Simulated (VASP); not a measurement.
# A VASP study of Sb2Pd (PBEsol): structure first, properties next, part 2 of 2

How well does PBEsol reproduce what experiment finds for Sb2Pd? The cell is relaxed first, and properties follow on it. The start is a cell from a database of measured crystal structures.

VASP 6.6.1, plane waves and PAW; the level of theory is named at each step.

Still holding for the runs below: The k-mesh is coarse for a metal.

So far. Step 10 (Volume scan with PBEsol, volume scale 1): The run ends at a pressure of 0.00 GPa, with forces up to 0.0020 eV/Å.

### Step 11. Volume scan with PBEsol, volume scale 1.02

The input, INCAR:

```
SYSTEM = Sb2Pd
PREC = Accurate
ENCUT = 400
EDIFF = 1E-06
NELM = 100
ISMEAR = 0
SIGMA = 0.05
LREAL = .FALSE.
ALGO = Normal
GGA = PS
NBANDS = 52
LASPH = .TRUE.
LORBIT = 11
LWAVE = .FALSE.
LCHARG = .FALSE.
KPAR = 8
ISIF = 2
```

The input, POSCAR:

```
Sb2Pd
1.0
    6.5049138218      0.0000000000      0.0000000000
    0.0000000000      6.5049138218      0.0000000000
    0.0000000000      0.0000000000      6.5049138218
Sb Pd
8 4
Direct
    0.3722996310      0.3722996310      0.3722996310
    0.1277003690      0.6277003690      0.8722996310
    0.8722996310      0.1277003690      0.6277003690
    0.6277003690      0.8722996310      0.1277003690
    0.6277003690      0.6277003690      0.6277003690
    0.8722996310      0.3722996310      0.1277003690
    0.1277003690      0.8722996310      0.3722996310
    0.3722996310      0.1277003690      0.8722996310
    0.0000000000      0.0000000000      0.0000000000
    0.5000000000      0.0000000000      0.5000000000
    0.5000000000      0.5000000000      0.0000000000
    0.0000000000      0.5000000000      0.5000000000
```

The input, KPOINTS:

```
Automatic mesh
0
Gamma
4 4 4
0 0 0
```

PAW data sets: Sb and Pd (PBE family, release 64).

On the command line:

```bash
mpirun -np 8 vasp_std
```

The job ended after 30 s (8 MPI ranks of Intel Xeon Platinum 8259CL at 2.50GHz (Skylake/Cascade Lake), shared host; peak memory 2.5 GiB; 3.1 min of CPU time).

The pressure falls from 0.00 to -1.96 GPa.

The run ends at a pressure of -1.96 GPa, with forces up to 0.022 eV/Å.

### Step 12. Volume scan with PBEsol, volume scale 1.04

INCAR is that of step 11.

POSCAR, as its differences from that of step 11:

```diff
@@ -2,5 +2,5 @@
 1.0
-    6.5049138218      0.0000000000      0.0000000000
-    0.0000000000      6.5049138218      0.0000000000
-    0.0000000000      0.0000000000      6.5049138218
+    6.5471547055      0.0000000000      0.0000000000
+    0.0000000000      6.5471547055      0.0000000000
+    0.0000000000      0.0000000000      6.5471547055
 Sb Pd
```

KPOINTS is that of step 11.

On the command line:

```bash
mpirun -np 8 vasp_std
```

Run time: 38 s. Hardware: 8 MPI ranks; peak memory 2.9 GiB; 4 min of CPU time.

The pressure falls from -1.96 to -3.70 GPa.

The run ends at a pressure of -3.70 GPa, with forces up to 0.044 eV/Å.

### Step 13. Volume scan with PBEsol, volume scale 1.06

A prediction first. A parabola through the 6 pressures of evenly scaled cells so far, P = -0.01 -104.6 t +269 t² GPa with t = ln(V/V₁) and V₁ the volume at scale 1, gives -5.19 GPa at t = +0.0583.

INCAR is that of step 12.

POSCAR, as its differences from that of step 12:

```diff
@@ -2,5 +2,5 @@
 1.0
-    6.5471547055      0.0000000000      0.0000000000
-    0.0000000000      6.5471547055      0.0000000000
-    0.0000000000      0.0000000000      6.5471547055
+    6.5888574522      0.0000000000      0.0000000000
+    0.0000000000      6.5888574522      0.0000000000
+    0.0000000000      0.0000000000      6.5888574522
 Sb Pd
```

KPOINTS is that of step 12.

On the command line:

```bash
mpirun -np 8 vasp_std
```

It took 39 s on 8 MPI ranks; peak memory 2.9 GiB; 4.1 min of CPU time.

The pressure falls from -3.70 to -5.25 GPa. The parabola predicted -5.19 GPa, +0.06 GPa off.

### Step 14. The series together

Times are for 8 MPI ranks of Intel Xeon Platinum 8259CL at 2.50GHz (Skylake/Cascade Lake), shared host. The runs compared:

```tsv
no.	volume scale	energy above the lowest point (meV/atom)	pressure (GPa)	time	memory (GiB)
1	0.94	30.73	7.501	24 s	2.5
2	0.96	13.36	4.697	24 s	2.5
3	0.98	3.37	2.212	24 s	2.5
4	1	0	0.002022	24 s	2.5
5	1.02	2.45	-1.960	30 s	2.5
6	1.04	10.12	-3.702	38 s	2.9
7	1.06	22.42	-5.246	39 s	2.9
```

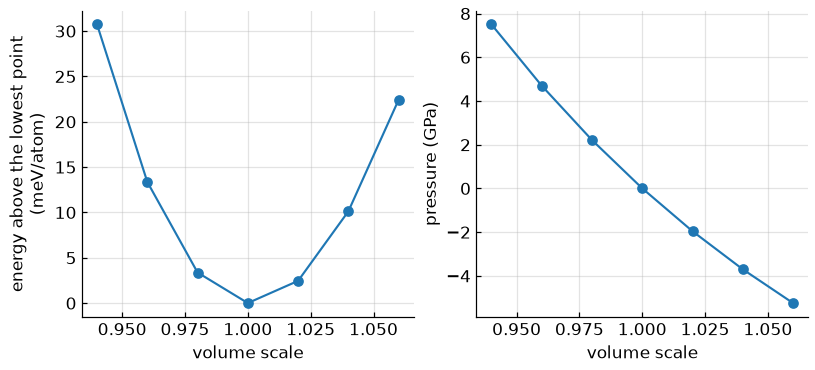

The series as plots.

### Step 15. Fit for PBEsol

This step: Birch-Murnaghan fit, PBEsol; plane waves and PAW (VASP 6.6.1).

Derived from the runs above.

Numbers from this step:

```
pressure derivative of the bulk modulus : 4.865
r.m.s. error of the fit                 : 5.99e-6 eV/atom
minimum inside the sampled range        : yes
bulk modulus                            : 103.5 GPa
equilibrium volume of the fit           : 22.51 Å³/atom
```

The energy above the fitted minimum by volume:

```tsv
volume (Å³/atom)	energy above the fitted minimum (eV/atom)
21.14	0.0307
21.59	0.0134
22.04	0.00339
22.49	1.7e-5
22.94	0.00247
23.39	0.0101
23.84	0.0224
```

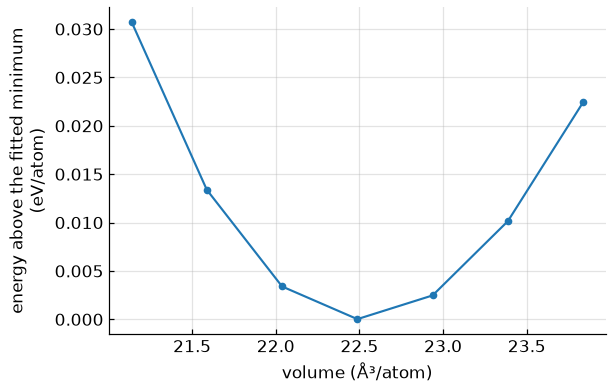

Energy above the fitted minimum, plotted against volume.

The fitted volume lies +0.12 % from the relaxed one. At a finite cutoff and mesh the minimum of the energy and the zero of the stress don't quite coincide, and the relaxation stops at a threshold. The atoms bear forces along the scan, since they were held; freeing them would lower the modulus.

### Step 16. Summary of results

```
relaxed volume                            : 22.49 Å³/atom
relaxed conventional cell a, b, c         : 6.462, 6.462, 6.462 Å
space group after relaxing, within 0.02 Å : Pa-3 (No. 205)
band gap                                  : none, a metal
DOS at the Fermi level                    : 3.25 states/eV/cell
band gap (PBEsol + SOC)                   : none, a metal
bulk modulus from the fit                 : 104 GPa
volume from the fit                       : 22.5 Å³/atom
```

In words: With PBEsol, Sb2Pd relaxes to 22.49 Å³/atom in space group Pa-3 (held by the symmetry of the run), comes out as a metal and has a bulk modulus of 104 GPa at fixed shape and positions, an upper bound. Against the listed cell the volume lies +0.2 %. Band structure (PBEsol): Of the bands kept, 5 cross the Fermi level on this path. Band structure (PBEsol + SOC): Of the bands kept, 10 cross the Fermi level on this path (spinor bands, one electron each). The k-sampling is coarse for a metal, so the Fermi level, pressures and the shape of the cell carry errors. No search among competing phases was made, and a listed structure need not be the one stable at ambient conditions. All values are for a static lattice at zero temperature.

Calculation against experiment:

| quantity | measured | PBEsol |
| --- | --- | --- |
| lattice constant a (Å) | 6.464 | 6.462 (-0.0 %) |

Measured values from arxiv:1904.08014 (2019).

Verdict: The lattice constant a matches within 0.05 %: good agreement. The grades are ours: good and fair within 0.7 and 1.5 % for the lattice constant a. For lattice constants the calculation has a static lattice, without zero-point motion or thermal expansion (measured at up to 300 K).

[Lines on the potential files, build, host, timing and source positions are cut from VASP's logs without a mark.]

[Logs are printed without paths, hosts, clocks, repeated set-up lines and the standing remarks that a program may print on its own settings, such as how far it seeks lower states.]

[Hosts, paths, dates, database ids (printed as entryN), source tags and the programs' standing remarks are cut or masked in the printed files.]

[A measured line is paired with the nearest computed mode of its activity, which favours agreement.]

[In band tables of VASP the shares of atoms and orbitals are scaled to a sum of 1 inside the atoms' spheres.]
